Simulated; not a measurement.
# Valence spectra of AlCl₃ bilayer from ultraviolet to X-rays

AlCl₃ bilayer, a = 5.869 Å in the plane. A PBEsol calculation by the program (a plane-wave cutoff of 420 eV and 6 × 6 × 1 k-points). Each shell's density of states is weighted with its atomic cross section and its angular factor (linearly polarised light, analyser at 0°) and broadened (Gaussian of 0.35 eV, Lorentzian of 0.2 eV). Atoms further below the surface count less.

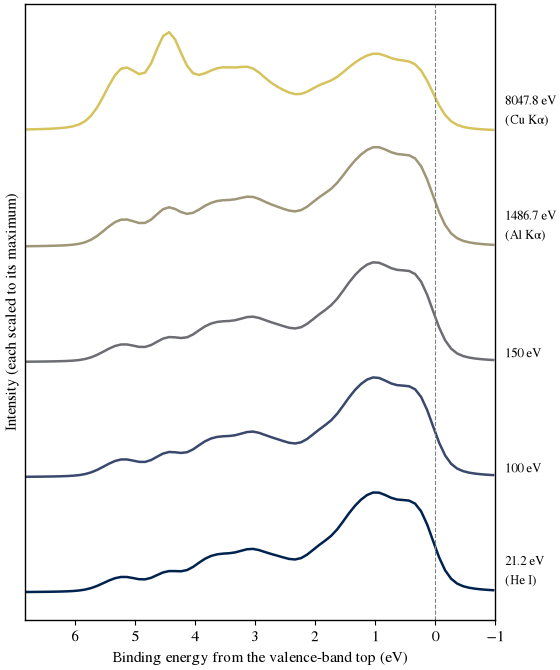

Shares of the plotted intensity:

```
    photon energy  Cl 3p (%)  Cl 3s (%)  Al 3s (%)
   21.2 eV (He I)        100          0          0
           100 eV         96          2          1
           150 eV         96          2          1
1486.7 eV (Al Kα)         87          9          3
8047.8 eV (Cu Kα)         53         37         11
```

The strongest peak in the plot lies at 1.0 eV for 21.2 eV photons and at 4.4 eV for 8047.8 eV photons. Cl 3s gives 0 % of the plotted intensity at 21.2 eV and 37 % at 8047.8 eV. Another strong line lies outside the plot: Cl 3s at 13.3 eV (with 100, 150, 1486.7 and 8047.8 eV photons).

Measured spectra hold satellites and a background too, and their peaks are shifted by self-energy effects.

Run time: 29 s on 4 threads of Intel Xeon 6975P-C (Granite Rapids), shared host (SCF, states at listed k-points, fields at the nuclei and DOS, PBEsol, AlCl3, 16 atoms, k-mesh 6×6×1, cutoff 420 eV).
